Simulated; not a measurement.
**GeH4: a few steps of dynamics**

What does GeH4 do in its first 15 fs with a Langevin thermostat, with the temperature set to 1500 K?

Program: an electronic-structure code, Gaussian basis. Level of theory: BLYP/def2-SVP. These are calculated values, not measurements.

## Step 1: Structure used throughout

An earlier B3LYP-D4 in a triple-zeta def2 set relaxation fixed the geometry.

5 atoms, charge 0, spin multiplicity 1.

Atoms are counted from 1 here; the program's logs count them from 0.

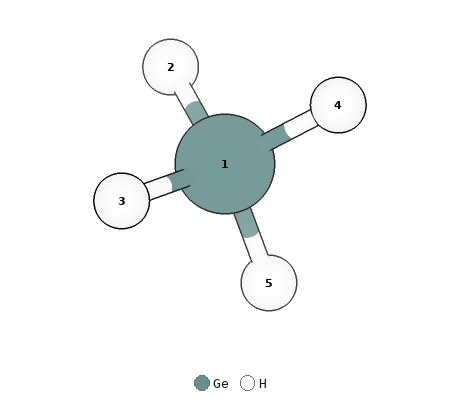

The structure; germanium teal, hydrogen white; atoms are numbered from 1 in the order of the file.

## Step 2: The run

File in.yaml:

```yaml
crystal:
  periodic: [false, false, false]
  atoms:
    - {symbol: Ge, position_ang: [0.000013, 0.000019, -0.000029]}
    - {symbol: H, position_ang: [0.011338, -0.019100, 1.535429]}
    - {symbol: H, position_ang: [1.444099, 0.011111, -0.522284]}
    - {symbol: H, position_ang: [-0.731835, 1.257684, -0.490851]}
    - {symbol: H, position_ang: [-0.723615, -1.249714, -0.522265]}
basis:
  gaussian: {orbitals: def2-SVP}
hamiltonian: {xc: {name: BLYP}}
md: {timestep: 1 fs, n_steps: 15, ensemble: nvt_langevin, temperature: 1500, initial_velocities: maxwell_boltzmann, friction: 0.01, seed: 222}
scf: {omitted_lower_state_checks: [starts]}
```

Started as:

```bash
dft run in.yaml --threads 4 --pin off --events-out ev --progress --plain --max-ram 3916MiB
```

Output:

```text
Functional definition: BLYP
  name "BLYP"
  cite "Becke, Phys. Rev. A 38, 3098 (1988) doi:10.1103/PhysRevA.38.3098"
  cite "Lee, Yang & Parr, Phys. Rev. B 37, 785 (1988) doi:10.1103/PhysRevB.37.785"
  parameter beta = 0.0042
  parameter a = 0.04918
  parameter b = 0.132
  parameter c = 0.2533
  parameter d = 0.349
  exchange = b88_x(beta = beta)
  correlation = lyp_c(a = a, b = b, c = c, d = d)
these checks for a lower state are left out or cut short: starts
583 factors; their error is unknown
mean field evaluation 1: about -56575.9920 eV, gradient 2.4e1 eV
mean field evaluation 2: about -56576.4302 eV, gradient 2.4e1 eV
mean field evaluation 4: about -56576.9191 eV, gradient 3.3e-1 eV
mean field evaluation 8: about -56576.8840 eV, gradient 2.9e-5 eV
mean field -56576.88400072 eV, -2079.1621378371 hartree, gradient 2.6e-5 eV, S^2 0.000000; 0 other end points of the search recorded, 0 dependent functions left out
the calculation of the forces begins
reference -56576.88427541 eV, -2079.1621479319 hartree; 18, 18 occupied and 34, 34 virtual orbitals, 583 factors
md step     0: t =     0.00 fs  T =  1200.0 K  F+E_penalty+E_count = -56576.88400072 eV  E_kin = 0.775560 eV  (17 SCF iters)
these checks for a lower state are left out or cut short: starts, cluster_reference, orbital_swaps, neighbouring_geometries, increment
583 factors; their error is unknown
mean field -56576.84739599 eV, -2079.1607926382 hartree, gradient 1.0e-5 eV, S^2 0.000000; 0 other end points of the search recorded, 0 dependent functions left out
the calculation of the forces begins
reference -56576.84767070 eV, -2079.1608027336 hartree; 18, 18 occupied and 34, 34 virtual orbitals, 583 factors
md step     1: t =     1.00 fs  T =  1162.3 K  F+E_penalty+E_count = -56576.84739599 eV  E_kin = 0.751191 eV  (21 SCF iters)
these checks for a lower state are left out or cut short: starts, cluster_reference, orbital_swaps, neighbouring_geometries, increment
583 factors; their error is unknown
mean field evaluation 16: about -56576.8055 eV, gradient 5.5e-3 eV
mean field -56576.77025598 eV, -2079.1579577949 hartree, gradient 1.2e-5 eV, S^2 0.000000; 0 other end points of the search recorded, 0 dependent functions left out
the calculation of the forces begins
reference -56576.77053099 eV, -2079.1579679013 hartree; 18, 18 occupied and 34, 34 virtual orbitals, 583 factors
md step     2: t =     2.00 fs  T =  1075.8 K  F+E_penalty+E_count = -56576.77025598 eV  E_kin = 0.695307 eV  (21 SCF iters)
these checks for a lower state are left out or cut short: starts, cluster_reference, orbital_swaps, neighbouring_geometries, increment
583 factors; their error is unknown
mean field -56576.69696460 eV, -2079.1552643866 hartree, gradient 1.5e-5 eV, S^2 0.000000; 0 other end points of the search recorded, 0 dependent functions left out
the calculation of the forces begins
reference -56576.69724021 eV, -2079.1552745150 hartree; 18, 18 occupied and 34, 34 virtual orbitals, 583 factors
md step     3: t =     3.00 fs  T =  1094.9 K  F+E_penalty+E_count = -56576.69696460 eV  E_kin = 0.707616 eV  (22 SCF iters)
these checks for a lower state are left out or cut short: starts, cluster_reference, orbital_swaps, neighbouring_geometries, increment
583 factors; their error is unknown
mean field -56576.65605006 eV, -2079.1537608050 hartree, gradient 1.5e-5 eV, S^2 0.000000; 0 other end points of the search recorded, 0 dependent functions left out
the calculation of the forces begins
reference -56576.65632655 eV, -2079.1537709655 hartree; 18, 18 occupied and 34, 34 virtual orbitals, 583 factors
md step     4: t =     4.00 fs  T =  1068.5 K  F+E_penalty+E_count = -56576.65605006 eV  E_kin = 0.690558 eV  (22 SCF iters)
these checks for a lower state are left out or cut short: starts, cluster_reference, orbital_swaps, neighbouring_geometries, increment
583 factors; their error is unknown
mean field evaluation 32: about -56576.6453 eV, gradient 3.3e-2 eV
mean field -56576.64530438 eV, -2079.1533659086 hartree, gradient 1.4e-5 eV, S^2 0.000000; 0 other end points of the search recorded, 0 dependent functions left out
the calculation of the forces begins
reference -56576.64558172 eV, -2079.1533761004 hartree; 18, 18 occupied and 34, 34 virtual orbitals, 583 factors
md step     5: t =     5.00 fs  T =   918.5 K  F+E_penalty+E_count = -56576.64530438 eV  E_kin = 0.593642 eV  (22 SCF iters)
these checks for a lower state are left out or cut short: starts, cluster_reference, orbital_swaps, neighbouring_geometries, increment
583 factors; their error is unknown
mean field -56576.63810418 eV, -2079.1531013059 hartree, gradient 1.6e-5 eV, S^2 0.000000; 0 other end points of the search recorded, 0 dependent functions left out
the calculation of the forces begins
reference -56576.63838220 eV, -2079.1531115229 hartree; 18, 18 occupied and 34, 34 virtual orbitals, 583 factors
md step     6: t =     6.00 fs  T =   800.6 K  F+E_penalty+E_count = -56576.63810418 eV  E_kin = 0.517437 eV  (22 SCF iters)
these checks for a lower state are left out or cut short: starts, cluster_reference, orbital_swaps, neighbouring_geometries, increment
583 factors; their error is unknown
mean field -56576.62113729 eV, -2079.1524777842 hartree, gradient 2.1e-5 eV, S^2 0.000000; 0 other end points of the search recorded, 0 dependent functions left out
the calculation of the forces begins
reference -56576.62141574 eV, -2079.1524880171 hartree; 18, 18 occupied and 34, 34 virtual orbitals, 583 factors
md step     7: t =     7.00 fs  T =   652.6 K  F+E_penalty+E_count = -56576.62113729 eV  E_kin = 0.421798 eV  (21 SCF iters)
these checks for a lower state are left out or cut short: starts, cluster_reference, orbital_swaps, neighbouring_geometries, increment
583 factors; their error is unknown
mean field -56576.59505912 eV, -2079.1515194292 hartree, gradient 2.5e-5 eV, S^2 0.000000; 0 other end points of the search recorded, 0 dependent functions left out
the calculation of the forces begins
reference -56576.59533776 eV, -2079.1515296688 hartree; 18, 18 occupied and 34, 34 virtual orbitals, 583 factors
md step     8: t =     8.00 fs  T =   613.0 K  F+E_penalty+E_count = -56576.59505912 eV  E_kin = 0.396170 eV  (21 SCF iters)
these checks for a lower state are left out or cut short: starts, cluster_reference, orbital_swaps, neighbouring_geometries, increment
583 factors; their error is unknown
mean field -56576.56109930 eV, -2079.1502714287 hartree, gradient 2.4e-5 eV, S^2 0.000000; 0 other end points of the search recorded, 0 dependent functions left out
the calculation of the forces begins
reference -56576.56137790 eV, -2079.1502816671 hartree; 18, 18 occupied and 34, 34 virtual orbitals, 583 factors
md step     9: t =     9.00 fs  T =   549.8 K  F+E_penalty+E_count = -56576.56109930 eV  E_kin = 0.355307 eV  (21 SCF iters)
these checks for a lower state are left out or cut short: starts, cluster_reference, orbital_swaps, neighbouring_geometries, increment
583 factors; their error is unknown
mean field -56576.52255642 eV, -2079.1488550039 hartree, gradient 2.2e-5 eV, S^2 0.000000; 0 other end points of the search recorded, 0 dependent functions left out
the calculation of the forces begins
reference -56576.52283472 eV, -2079.1488652314 hartree; 18, 18 occupied and 34, 34 virtual orbitals, 583 factors
md step    10: t =    10.00 fs  T =   508.6 K  F+E_penalty+E_count = -56576.52255642 eV  E_kin = 0.328680 eV  (22 SCF iters)
these checks for a lower state are left out or cut short: starts, cluster_reference, orbital_swaps, neighbouring_geometries, increment
583 factors; their error is unknown
mean field evaluation 64: about -56576.4707 eV, gradient 2.2e-5 eV
mean field -56576.47072808 eV, -2079.1469503476 hartree, gradient 2.2e-5 eV, S^2 0.000000; 0 other end points of the search recorded, 0 dependent functions left out
the calculation of the forces begins
reference -56576.47100583 eV, -2079.1469605550 hartree; 18, 18 occupied and 34, 34 virtual orbitals, 583 factors
md step    11: t =    11.00 fs  T =   460.6 K  F+E_penalty+E_count = -56576.47072808 eV  E_kin = 0.297672 eV  (21 SCF iters)
these checks for a lower state are left out or cut short: starts, cluster_reference, orbital_swaps, neighbouring_geometries, increment
583 factors; their error is unknown
mean field -56576.42726938 eV, -2079.1453532698 hartree, gradient 2.4e-5 eV, S^2 0.000000; 0 other end points of the search recorded, 0 dependent functions left out
the calculation of the forces begins
reference -56576.42754642 eV, -2079.1453634510 hartree; 18, 18 occupied and 34, 34 virtual orbitals, 583 factors
md step    12: t =    12.00 fs  T =   433.2 K  F+E_penalty+E_count = -56576.42726938 eV  E_kin = 0.279958 eV  (22 SCF iters)
these checks for a lower state are left out or cut short: starts, cluster_reference, orbital_swaps, neighbouring_geometries, increment
583 factors; their error is unknown
mean field -56576.42995402 eV, -2079.1454519286 hartree, gradient 2.5e-5 eV, S^2 0.000000; 0 other end points of the search recorded, 0 dependent functions left out
the calculation of the forces begins
reference -56576.43023034 eV, -2079.1454620831 hartree; 18, 18 occupied and 34, 34 virtual orbitals, 583 factors
md step    13: t =    13.00 fs  T =   469.8 K  F+E_penalty+E_count = -56576.42995402 eV  E_kin = 0.303649 eV  (22 SCF iters)
these checks for a lower state are left out or cut short: starts, cluster_reference, orbital_swaps, neighbouring_geometries, increment
583 factors; their error is unknown
mean field -56576.50268369 eV, -2079.1481246949 hartree, gradient 2.2e-5 eV, S^2 0.000000; 0 other end points of the search recorded, 0 dependent functions left out
the calculation of the forces begins
reference -56576.50295944 eV, -2079.1481348284 hartree; 18, 18 occupied and 34, 34 virtual orbitals, 583 factors
md step    14: t =    14.00 fs  T =   659.5 K  F+E_penalty+E_count = -56576.50268369 eV  E_kin = 0.426217 eV  (22 SCF iters)
these checks for a lower state are left out or cut short: starts, cluster_reference, orbital_swaps, neighbouring_geometries, increment
583 factors; their error is unknown
mean field -56576.61278885 eV, -2079.1521709848 hartree, gradient 2.0e-5 eV, S^2 0.000000; 0 other end points of the search recorded, 0 dependent functions left out
the calculation of the forces begins
reference -56576.61306430 eV, -2079.1521811075 hartree; 18, 18 occupied and 34, 34 virtual orbitals, 583 factors
these checks for a lower state are left out or cut short: starts
583 factors; their error is unknown
mean field -56576.61278885 eV, -2079.1521709848 hartree, gradient 2.0e-5 eV, S^2 0.000000; 0 other end points of the search recorded, 0 dependent functions left out
the calculation of the forces begins
reference -56576.61306430 eV, -2079.1521811075 hartree; 18, 18 occupied and 34, 34 virtual orbitals, 583 factors
md step    15: t =    15.00 fs  T =   993.0 K  F+E_penalty+E_count = -56576.61278885 eV  E_kin = 0.641760 eV  (10 SCF iters)
Total energy: -56576.61306430 eV, -2079.1521811075 hartree
Atom 0 at    -0.013674     0.042962    -0.002984 Å, force    -1.008910    -1.402394    -0.935655 eV/Å
Atom 1 at     0.066422    -0.273927     1.456332 Å, force     0.293819     0.428440     0.982310 eV/Å
Atom 2 at     1.126226     0.497723    -0.834103 Å, force     1.318327     0.464766    -0.177803 eV/Å
Atom 3 at    -1.154590     0.926312    -0.491480 Å, force    -0.516058     0.284250     0.240734 eV/Å
Atom 4 at    -0.290196    -1.414290    -0.535993 Å, force    -0.087179     0.224938    -0.109586 eV/Å
Dipole moment:     0.041178     0.080080     0.074736 e Å
Checks for a lower state left out: starts
```

Run time: 4.4 s. Hardware: 4 threads of Intel Xeon at 2.60GHz, shared host.

## Step 3: Frames and traces

Step by step, with energies from the first frame:

| time (fs) | T (K) | potential (meV) | Ge1–H3 (Å) |
| --- | --- | --- | --- |
| 0.0 | 1200 | 0.0 | 1.536 |
| 1.0 | 1162 | 36.6 | 1.572 |
| 2.0 | 1076 | 113.7 | 1.603 |
| 3.0 | 1095 | 187.0 | 1.631 |
| 4.0 | 1068 | 228.0 | 1.655 |
| 5.0 | 919 | 238.7 | 1.665 |
| 6.0 | 801 | 245.9 | 1.662 |
| 7.0 | 653 | 262.9 | 1.647 |
| 8.0 | 613 | 288.9 | 1.621 |
| 9.0 | 550 | 322.9 | 1.585 |
| 10.0 | 509 | 361.4 | 1.542 |
| 11.0 | 461 | 413.3 | 1.495 |
| 12.0 | 433 | 456.7 | 1.457 |
| 13.0 | 470 | 454.0 | 1.439 |
| 14.0 | 659 | 381.3 | 1.446 |
| 15.0 | 993 | 271.2 | 1.482 |

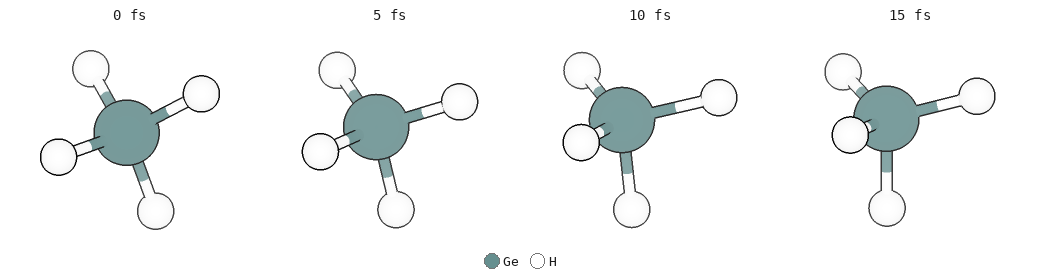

Four frames; sticks are those of the first frame.

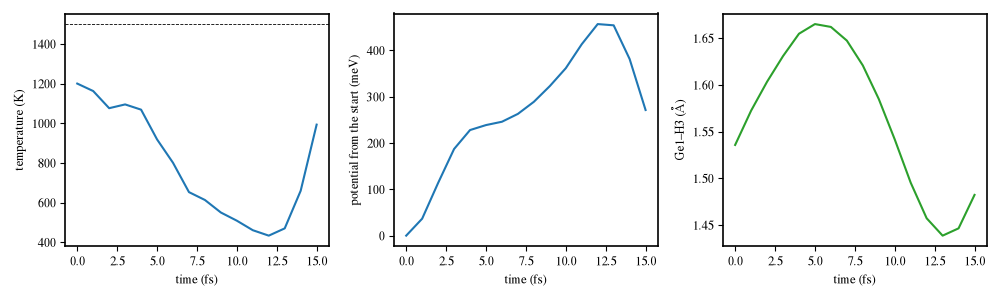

Temperature (the set value dashed), potential energy and the bond that swings most.

Positions (Å) and forces (eV/Å) at 15.0 fs:

```xyz
5

Ge   -0.014    0.043   -0.003   -1.009   -1.402   -0.936
H     0.066   -0.274    1.456    0.294    0.428    0.982
H     1.126    0.498   -0.834    1.318    0.465   -0.178
H    -1.155    0.926   -0.491   -0.516    0.284    0.241
H    -0.290   -1.414   -0.536   -0.087    0.225   -0.110
```

## Step 4: What came out

| quantity | value |
| --- | --- |
| length | 15 steps of 1.0 fs |
| temperature, first and last frame | 1200, 993 K |
| temperature, second half | mean 586 K, from 433 to 993 K |
| swing of the potential | 457 meV |
| range of Ge1–H3 | 1.439 to 1.665 Å |

From 1200 K at the start the temperature swings between 433 and 1200 K: with 5 atoms it has no steady value yet; energy flows between kinetic and potential parts, and any thermostat adds or takes heat. The first value differs from the one set because the log counts other degrees of freedom than the draw of velocities did. Ge1–H3 swings most, by 0.23 Å; no bond breaks. A run of 15 fs gives no averages.
